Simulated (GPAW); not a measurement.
# Angle-resolved view of bilayer T-SnSe2

Aim: the bands that angle-resolved photoemission would see on bilayer T-SnSe2, and the vacuum level. Spin–orbit coupling is left out of the bands unless a step names it.

Calculated with GPAW 26.7.0; DFT, PBEsol, PAW datasets of GPAW, plane waves, scalar-relativistic.

### Step 1. The structure

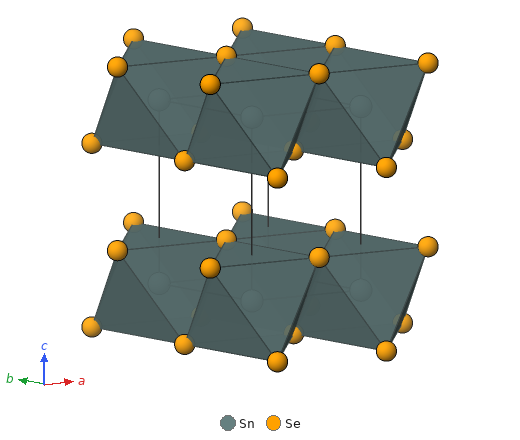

Start, viewed from a free direction; tin teal, selenium orange. Some periodic images of atoms are drawn too.

Coordinates:

```cif
data_structure
_symmetry_space_group_name_H-M 'P 1'
_symmetry_Int_Tables_number 1
_cell_length_a 3.8110
_cell_length_b 3.8110
_cell_length_c 6.1360
_cell_angle_alpha 90.000
_cell_angle_beta 90.000
_cell_angle_gamma 120.000
_cell_volume 77.18
loop_
_atom_site_label
_atom_site_type_symbol
_atom_site_fract_x
_atom_site_fract_y
_atom_site_fract_z
_atom_site_occupancy
Sn1 Sn 0.00000 0.00000 0.00000 1
Se2 Se 0.66667 0.33333 0.75100 1
Se3 Se 0.33333 0.66667 0.24900 1
```

### Step 2. The crystal that the slab is cut from

The crystal itself, as given and without relaxation, is the reference for what the surface changes.

run.py reads:

```python
import json
import numpy as np
from ase import Atoms
from ase.parallel import paropen
from gpaw import GPAW, PW, FermiDirac, Mixer, MixerDif, setup_paths

setup_paths.insert(0, '.')
atoms = Atoms(['Sn', 'Se', 'Se'],
              cell=[[3.811, 0.0, 0.0], [-1.9055, 3.300423, 0.0], [0.0, 0.0, 6.136]],
              scaled_positions=[[0.0, 0.0, 0.0], [0.666667, 0.333333, 0.751], [0.333333, 0.666667, 0.249]],
              pbc=(True, True, True))
params = dict(mode=PW(420),
              xc='PBEsol',
              kpts={'size': (12, 12, 6), 'gamma': True},
              occupations=FermiDirac(0.02),
              nbands=-12,
              maxiter=200,
              txt='gs.txt')
atoms.calc = calc = GPAW(**params)
atoms.get_potential_energy()
ef = calc.get_fermi_level()
nk, ns = len(calc.get_ibz_k_points()), calc.get_number_of_spins()
out = dict(free=atoms.get_potential_energy(force_consistent=True), ef=ef, nel=calc.get_number_of_electrons(), cell=atoms.cell[:], frac=atoms.get_scaled_positions(wrap=False),
           eig=[[calc.get_eigenvalues(k, s) for k in range(nk)] for s in range(ns)], forces=atoms.get_forces(apply_constraint=False))
out['site_potential'] = calc.get_atomic_electrostatic_potentials()
dense = calc.fixed_density(kpts={'size': (12, 12, 6), 'gamma': True}, txt='dos.txt')
out['eig_dense'] = [[dense.get_eigenvalues(k, s) for k in range(len(dense.get_ibz_k_points()))] for s in range(ns)]
dos = dense.dos(shift_fermi_level=False)
e = ef + np.arange(-30, 12, 0.05)
out['e'], out['dos'] = e - ef, dos.raw_dos(e, width=0.1)
with paropen('out.json', 'w') as f:
    json.dump(out, f, default=lambda a: a.tolist())
```

Run with:

```
$ gpaw-setup -f PBEsol Sn > setup.log
$ gpaw-setup -f PBEsol Se > setup.log
$ OMP_NUM_THREADS=1 mpirun -n 4 gpaw python run.py > run.log
```

Numbers of over 12 decimals in the logs are rounded to 6 here.

Output:

```text
__  _  _
 | _ |_)|_||  |
 |__||  | ||/\| - 26.7.0

units:  Angstrom and eV
cores:  4
OpenMP: True

Versions:

Paths:

Git-hashes:

OMP_NUM_THREADS: 1

Environment variables:
  GPAW_CPUPY:          False
  GPAW_DEBUG:          False
  GPAW_MPI_BACKEND:    cgpaw
  GPAW_MPI_OPTIONS:    None
  GPAW_NO_C_EXTENSION: False
  GPAW_NO_GPU_MPI:     False
  GPAW_TRACE:          False
  GPAW_USE_GPUS:       False

Input parameters:
  mode=PW(ecut=420.0),
  kpts=MonkhorstPack(size=(12, 12, 6), gamma=True),
  maxiter=200,
  nbands=-12,
  occupations=Occupations(name='fermi-dirac', width=0.02, fixmagmom=False),
  xc=XC(name='PBEsol')

Diagonalizing LCAO Hamiltonian
Converting LCAO to pw mode

             Se

         Se

       Sn

Atoms  # Å, Bohr magnetons
|   | symbol |         x |        y |        z |    initial magnetic moments |
|---|--------|-----------|----------|----------|-----------------------------|
| 0 |     Sn |  0.000000 | 0.000000 | 0.000000 | ( 0.0000,  0.0000,  0.0000) |
| 1 |     Se |  1.905502 | 1.100140 | 4.608136 | ( 0.0000,  0.0000,  0.0000) |
| 2 |     Se | -0.000002 | 2.200283 | 1.527864 | ( 0.0000,  0.0000,  0.0000) |

Unit cell  # Å
| periodic |         x |        y |        z |  lengths |     angles |
|----------|-----------|----------|----------|----------|------------|
|      yes |  3.811000 | 0.000000 | 0.000000 | 3.811000 |  90.000000 |
|      yes | -1.905500 | 3.300423 | 0.000000 | 3.811000 |  90.000000 |
|      yes |  0.000000 | 0.000000 | 6.136000 | 6.136000 | 119.999999 |

Number of symmetries: 2
Symmetry operations  # r_c * U_cc + t_c -> r_c
|   | kind |            matrix            |
|---|------|------------------------------|
| 0 |  E   |  1, 0, 0,  0, 1, 0,  0, 0, 1 |
| 1 |  i   | -1, 0, 0,  0,-1, 0,  0, 0,-1 |

BZ-sampling:
  Number of BZ points: 864
  Number of IBZ points: 436

  Monkhorst-Pack size: [12, 12, 6]
  Monkhorst-Pack shift: [0.041667, 0.041667, 0.083333]

K-points  # in reciprocal-cell coordinates
|     |                                coordinates |     weight |
|-----|--------------------------------------------|------------|
|   0 | ( -0.00000000,  -0.00000000,   0.00000000) | 0.00115741 |
|   1 | ( -0.00000000,  -0.00000000,   0.16666667) | 0.00231481 |
|   2 | ( -0.00000000,  -0.00000000,   0.33333333) | 0.00231481 |
|   3 | ( -0.00000000,  -0.00000000,   0.50000000) | 0.00115741 |
|   4 | ( -0.00000000,   0.08333333,  -0.33333333) | 0.00231481 |
|   5 | ( -0.00000000,   0.08333333,  -0.16666667) | 0.00231481 |
|   6 | ( -0.00000000,   0.08333333,   0.00000000) | 0.00231481 |
|   7 | ( -0.00000000,   0.08333333,   0.16666667) | 0.00231481 |
|   8 | ( -0.00000000,   0.08333333,   0.33333333) | 0.00231481 |
|   9 | ( -0.00000000,   0.08333333,   0.50000000) | 0.00231481 |
| ... |                                            |            |
| 435 | (  0.50000000,   0.50000000,   0.50000000) | 0.00115741 |

Plane wave coefficients: 1526
Cutoff: 420.0 eV

Spin-components: 1 (collinear spins)
Bands:           25
Projectors:      16
Spin-degeneracy: 2
Datatype:        complex128

  Storage: CPU
  Wave functions: 258_984_000 bytes (64_746_000 per core)
  Projectors: 238_265_280 bytes (59_566_320 per core)

Parallelization:
  kpt:    4
  domain: 1
  band:   1

Density:
  Valence electrons: 26.0
  Components: 1
  Grid points: [20 20 30]
  Charge: 0.0  # |e|

Potential:
  Grid points: [20 20 30]

species:
  Sn:
    name:    Tin
    Z:       50.0
    valence: 14
    core:    36
    charge:  0.0  # [|e|]
    compensation charges:
      type: gauss
      rc: 0.38  # [Å]
      lmax: 2
    cutoffs:
      filter: 2.23  # [Å]
      core: 2.35  # [Å]
    projectors
    | kind |    occ | energy [eV] | rcut [Å] |
    |------|--------|-------------|----------|
    |   5s |  2.000 |     -10.584 |    1.201 |
    |   5p |  2.000 |      -3.711 |    1.270 |
    |   4d | 10.000 |     -25.798 |    1.185 |
    |    s |        |      16.628 |    1.201 |
    |    p |        |      23.501 |    1.270 |
    |    d |        |       1.413 |    1.185 |

    Using partial waves for Sn as LCAO basis

  Se:
    name:    Selenium
    Z:       34.0
    valence: 6
    core:    28
    charge:  0.0  # [|e|]
    compensation charges:
      type: gauss
      rc: 0.27  # [Å]
      lmax: 2
    cutoffs:
      filter: 1.77  # [Å]
      core: 2.67  # [Å]
    projectors
    | kind |    occ | energy [eV] | rcut [Å] |
    |------|--------|-------------|----------|
    |   4s |  2.000 |     -17.281 |    0.847 |
    |   4p |  4.000 |      -6.511 |    1.005 |
    |    s |        |       9.930 |    0.847 |
    |    p |        |      20.700 |    1.005 |
    |    d |        |       0.000 |    0.847 |

    Using partial waves for Se as LCAO basis

Reference energy: -300052.566556  # eV

eigensolver:
  PPCG
  Converge bands: occupied
  niter=2

density mixing:
  MSR1-Mixer
  Pratt-step length: 0.05
  Maximum mixing coefficient: 0.75
  Old densities: 10
  SVD Regularization: 0.005
  Good broyden scale: 1.0
  Trust region scale: 1.0
  Backstep threshold: 4.0
  History deletion threshold: 6.0
  Fourier metric: weight=20.0, sigma=0.015

occupation numbers:
  Fermi-Dirac:
    width: 0.0200  # eV

poisson solver:
  ecut: 3360.0  # eV

xc functional:
  name: PBEsol with 2 nearest neighbor stencil

Initialization done in: 2.633 s

convergence criteria:
- Maximum [total energy] change in last 3 cyles: 0.0005 eV / valence electron
- Maximum integral of absolute [dens]ity change: 0.0001 electrons / valence electron
- Maximum integral of absolute [eigenst]ate change: 4e-08 eV^2 / valence electron
maximum number of iterations: 200

SCF iterations
|iter     |     time |      energy | eigst |  dens |
|---------|----------|-------------|-------|-------|
|iter:   1|       0s |  -13.297257 | -0.05 |       |
|iter:   2|       4s |  -13.248214 | -2.30 | -1.25 |
|iter:   3|       9s |  -13.066734 | -2.15 | -1.28 |
|iter:   4|      13s |  -13.058450 | -2.93 | -1.80 |
|iter:   5|      17s |  -13.058087c| -4.41 | -2.41 |
|iter:   6|      21s |  -13.057999c| -4.82 | -2.69 |
|iter:   7|      25s |  -13.058011c| -6.05 | -3.42 |
|iter:   8|      29s |  -13.058012c| -7.08 | -4.04c|
|iter:   9|      32s |  -13.058012c| -7.58c| -4.78c|

Converged in 9 steps
SCF loop duration: 35.788 s (3.976 s/step)
Energy contributions relative to reference atoms: (reference = -300052.566556)

Energy contributions:
  Kinetic:          27.051811
  Coulomb:         -24.428703
  Zero:             -0.134326
  External:          0.000000
  Xc:              -15.546795
  Entropy:          -0.000000
  Spinorbit:         0.000000
  ----------------------------
  Free energy:     -13.058012
  Extrapolated:    -13.058012

dipole moment: (-6.368246, -11.030127, -20.506723)  # |e|*Ang

Fermi level: 5.386
Eigenvalues  # (at kpt = [-0.000, -0.000, 0.000])
| band index |      eig [eV] | occ [0-2] |
|------------|---------------|-----------|
|          0 |       -16.148 |     2.000 |
|        ... |               |           |
|          5 |        -9.000 |     2.000 |
|          6 |        -7.209 |     2.000 |
|          7 |        -1.076 |     2.000 |
|          8 |         4.310 |     2.000 |
|          9 |         4.310 |     2.000 |
|         10 |         4.627 |     2.000 |
|         11 |         4.627 |     2.000 |
|         12 |         5.019 |     2.000 |
|         13 |         6.026 |     0.000 |
|         14 |         7.855 |     0.000 |
|         15 |         9.602 |     0.000 |
|         16 |         9.602 |     0.000 |
|         17 |        13.066 |     0.000 |
|         18 |        13.924 |     0.000 |
|         19 |        13.924 |     0.000 |
|         20 |        14.511 |     0.000 |
|        ... |               |           |
|         24 |        16.439 |     0.000 |

Gap: 0.653 eV
Transition (v -> c):
  (s=0, k=58, n=12, [0.08, -0.17, 0.00]) -> (s=0, k=356, n=13, [0.42, -0.00, -0.33])
Direct/indirect transitions are different
Direct gap: 1.007 eV
Transition at: (s=0, k=0, n=12, [-0.00, -0.00, 0.00])

Forces  # eV/Ang
|        x |        y |        z |
|----------|----------|----------|
|  0.00000 |  0.00000 |  0.00000 |  # Sn   0
| -0.00001 |  0.00001 | -0.57995 |  # Se   1
|  0.00001 | -0.00001 |  0.57995 |  # Se   2

Force computation time: 0.280  # s
```

Elapsed: 67 s, on 4 MPI ranks of Intel Xeon Platinum 8488C (Sapphire Rapids), shared host.

Numbers from this step:

```
free energy       : -13.06 eV
Fermi energy      : 5.386 eV
gap on the k-mesh : 0.6532 eV
```

The DOS has structure finer than the step of the table below, so its rows give means over 2 eV, whole bins alone (the curve runs from -22.5 to 7.98 eV). Peaks (eV: height): -21.2: 40.4, -11.8: 6.13.

The DOS by E, zero at the valence-band maximum; means over each step:

| E (eV) | DOS (states/eV/cell) |
| --- | --- |
| -20 | 0.173 |
| -18 | 0 |
| -16 | 0 |
| -14 | 0.390 |
| -12 | 1.61 |
| -10 | 0 |
| -8 | 0.438 |
| -6 | 0.568 |
| -4 | 1.42 |
| -2 | 2.07 |
| 0 | 1.58 |
| 2 | 0.940 |
| 4 | 1.17 |
| 6 | 2.62 |

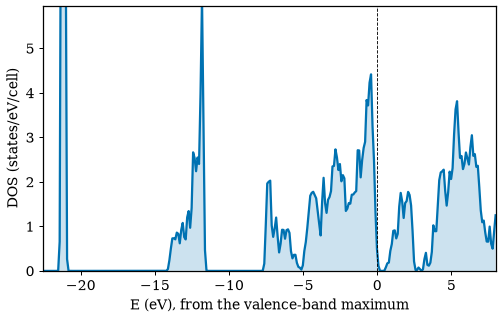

DOS against E. The peaks of deep states run off the scale.

(Part 1 of 3 ends here.)

[Logs are printed without paths, hosts, clocks, repeated set-up lines and the standing remarks that a program may print on its own settings, such as how far it seeks lower states.]

[Hosts, paths, dates, database ids (printed as entryN), source tags and the programs' standing remarks are cut or masked in the printed files.]

[Maps of the electrostatic potential energy from the unnamed code leave out the sawtooth potential of an applied field or a dipole correction, so their vacuum need not be flat; work functions include it.]
